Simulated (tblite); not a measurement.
# PBr3 (phosphorus tribromide) at GFN2-xTB

What is the electronic atomisation energy of PBr3 (phosphorus tribromide) at GFN2-xTB? 

The calculation is run with tblite 0.8.0.

11 further runs of the same task are left out: 11 set aside as unsound or not needed.

**What was measured.**

NIST CCCBDB quotes, for the gas: dipole moment 0.61 D.

The results are compared with them further down.

## Step 1: The structure to begin with

PBr3 has 4 atoms, charge 0, and is taken as a singlet. SMILES: `BrP(Br)Br`. Geometry: optimised at GFN2-xTB.

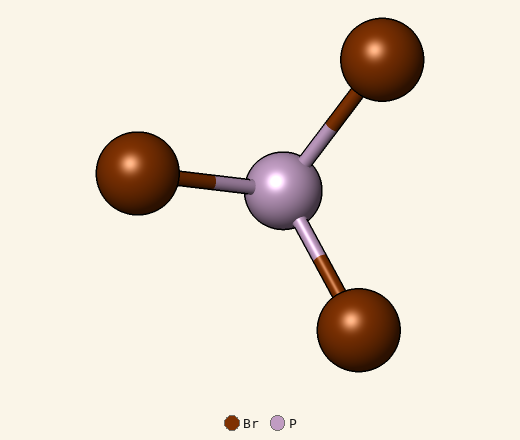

Viewed from a chosen angle; bromine brown, phosphorus pink.

## Step 2: Vibrational wavenumbers at GFN2-xTB

The input, geom.xyz:

```xyz
4
phosphorus tribromide
Br    -0.182946     0.461967     1.932563
P     -0.636452    -0.410684    -0.061689
Br     1.281653    -1.440151    -0.514751
Br    -0.462255     1.388858    -1.356103
```

The input, script.py:

```python
import json
import numpy as np
from tblite.interface import Calculator
from tblite.interface import symbols_to_numbers
from ase.data import atomic_masses

symbols = list(map(str, np.loadtxt("geom.xyz", skiprows=2, usecols=0, dtype=str, ndmin=1)))
numbers = np.array(symbols_to_numbers(symbols))
positions = np.loadtxt("geom.xyz", skiprows=2, usecols=(1, 2, 3), ndmin=2) / 0.529177210903

xtb = Calculator("GFN2-xTB", numbers, positions, charge=0, uhf=0)
xtb.set("verbosity", 0)
xtb.set("accuracy", 0.01)
res = xtb.singlepoint()
h = 0.005  # bohr
n = positions.size
H, D = np.zeros((n, n)), np.zeros((n, 3))
for a in range(n):
    g, d = [], []
    for sign in (1, -1):
        x = positions.ravel().copy()
        x[a] += sign * h
        xtb.update(x.reshape(-1, 3))
        y = xtb.singlepoint()
        g.append(y.get('gradient').ravel())
        d.append(y.get('dipole'))
    H[a], D[a] = (g[0] - g[1]) / (2 * h), (d[0] - d[1]) / (2 * h)
mass = np.repeat(atomic_masses[numbers], 3)
H = (H + H.T) / 2 / np.sqrt(np.outer(mass, mass))
# project out translations and rotations
com = positions - atomic_masses[numbers] @ positions / atomic_masses[numbers].sum()
T = [np.tile(v, len(numbers)) for v in np.eye(3)] + [np.cross(com, v).ravel() for v in np.eye(3)]
U, sv, _ = np.linalg.svd((np.array(T) * np.sqrt(mass)).T)
Q = U[:, (sv > 1e-3 * sv.max()).sum():]
w, V = np.linalg.eigh(Q.T @ H @ Q)
freq = np.sign(w) * np.sqrt(np.abs(w)) * 5140.487
inten = (((Q @ V).T / np.sqrt(mass)) @ D) ** 2
inten = inten.sum(axis=1) * 974.88
print(f"E = {res.get('energy'):.8f} Eh, max gradient {np.abs(res.get('gradient')).max():.2e} Eh/bohr")
print("mode   frequency/cm^-1   IR/(km/mol)")
for i, (v, s) in enumerate(zip(freq, inten), 1):
    print(f"{i:4d} {v:14.2f} {s:14.3f}")
zpe = freq[freq > 0].sum() / 2 / 219474.63
print(f"imaginary modes: {(freq < -10).sum()}, zero-point energy {zpe:.6f} Eh = {zpe * 627.5095:.4f} kcal/mol")
out = {k: np.asarray(res.get(k)).tolist() for k in ("energy", "gradient", "charges", "dipole", "orbital-energies", "orbital-occupations")}
out.update(symbols=symbols, positions=(positions * 0.529177210903).tolist(), frequencies=freq.tolist(), intensities=inten.tolist(), zpe=zpe)
json.dump(out, open("results.json", "w"))
```

Command:

```console
python script.py
```

Output:

```text
E = -14.85732596 Eh, max gradient 5.69e-06 Eh/bohr
mode   frequency/cm^-1   IR/(km/mol)
   1         106.13          5.522
   2         106.13          5.521
   3         150.88          6.588
   4         366.50          0.108
   5         366.50          0.107
   6         369.26          2.111
imaginary modes: 0, zero-point energy 0.003338 Eh = 2.0949 kcal/mol
```

Wall time 0.22 s (1 thread of Arm Neoverse V2, shared host).

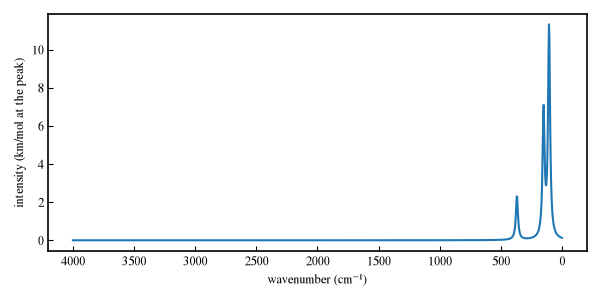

Harmonic infrared spectrum, unscaled, lines broadened by 10 cm⁻¹.

## Step 3: The Br atom: a single-point energy at GFN2-xTB

The input, xtb_job.py:

```python
"""GFN2-xTB single point with ASE"""
import json
import numpy as np
from ase import Atoms
from tblite.ase import TBLite
from ase.units import kcal, mol as mol_
from ase.units import Debye

system = Atoms(
    symbols=["Br"],
    positions=[
        [0.000000, 0.000000, 0.000000],
    ],
)
start = system.get_positions()

system.calc = TBLite(
    method="GFN2-xTB",
    charge=0,
    multiplicity=2,
    accuracy=0.1,
    spin_polarization=1.0,
    verbosity=0,
)
print(f"Energy: {system.get_potential_energy() / (kcal / mol_):.6f} kcal/mol")
print(f"Dipole: {np.linalg.norm(system.get_dipole_moment()) / Debye:.4f} D")
for a, q in zip(system, system.get_charges()):
    print(f"{a.symbol}{a.index + 1} {q:+.4f}")
json.dump(dict(energy=system.get_potential_energy(), forces=system.get_forces().tolist(), dipole=system.get_dipole_moment().tolist(), charges=system.get_charges().tolist(),
               symbols=system.get_chemical_symbols(), start=start.tolist(), final=system.positions.tolist()), open("results.json", "w"))
```

Command:

```console
python xtb_job.py
```

Output:

```text
Energy: -2544.661906 kcal/mol
Dipole: 0.0000 D
Br1 -0.0000
```

Run time: 0.14 s. Hardware: 1 thread of Arm Neoverse V2, shared host.

## Step 4: The P atom: a single-point energy at GFN2-xTB

The input, script.py:

```python
import json
import numpy as np
from ase import Atoms
from ase.units import Bohr
from tblite.ase import TBLite
from ase.units import Hartree
from ase.units import Debye

atoms = Atoms(["P"], positions=Bohr * np.array([
    [0.000000, 0.000000, 0.000000],
]))
start = atoms.get_positions()

atoms.calc = TBLite(
    method="GFN2-xTB",
    multiplicity=4,
    accuracy=0.1,
    spin_polarization=1.0,
    verbosity=0,
)
print(f"Potential energy: {atoms.get_potential_energy() / Hartree:.6f} Eh")
print(f"Dipole: {np.linalg.norm(atoms.get_dipole_moment()) / Debye:.4f} D")
for a, q in zip(atoms, atoms.get_charges()):
    print(f"{a.symbol}{a.index + 1} {q:+.4f}")
json.dump(dict(energy=atoms.get_potential_energy(), forces=atoms.get_forces().tolist(), dipole=atoms.get_dipole_moment().tolist(), charges=atoms.get_charges().tolist(),
               symbols=atoms.get_chemical_symbols(), start=start.tolist(), final=atoms.positions.tolist()), open("results.json", "w"))
```

Run the same way, it converges to -2.44123 Eh (log not shown).

## Step 5: Summary of results

Level: GFN2-xTB.

```
                             quantity         value
               molecule: total energy  -14.85733 Eh
              molecule: dipole moment        2.53 D
                molecule: HOMO energy     -12.33 eV
                molecule: LUMO energy      -8.26 eV
              molecule: HOMO–LUMO gap       4.07 eV
   molecule: largest force on an atom    0.000 eV/Å
 molecule: lowest harmonic wavenumber      106 cm⁻¹
molecule: highest harmonic wavenumber      369 cm⁻¹
          molecule: zero-point energy    8.8 kJ/mol
                Br atom: total energy   -4.05518 Eh
               Br atom: dipole moment        0.00 D
    Br atom: largest force on an atom    0.000 eV/Å
                 P atom: total energy   -2.44123 Eh
                P atom: dipole moment        0.00 D
     P atom: largest force on an atom    0.000 eV/Å
        electronic atomisation energy      6.818 eV
```

Taking the molecule apart into free atoms costs 6.82 eV (157 kcal/mol), before zero-point energy and without spin-orbit coupling. Tight-binding and semi-empirical models aren't fitted to free atoms, so this value can be far from the true one. All 6 modes (molecule) are real, so the shape is a minimum at this level. Mulliken charges (molecule) run from -0.03 on Br1 to +0.10 on P2. The measured dipole moment is 0.61 D (NIST CCCBDB); the computed value is 1.92 D (314 %) too high.
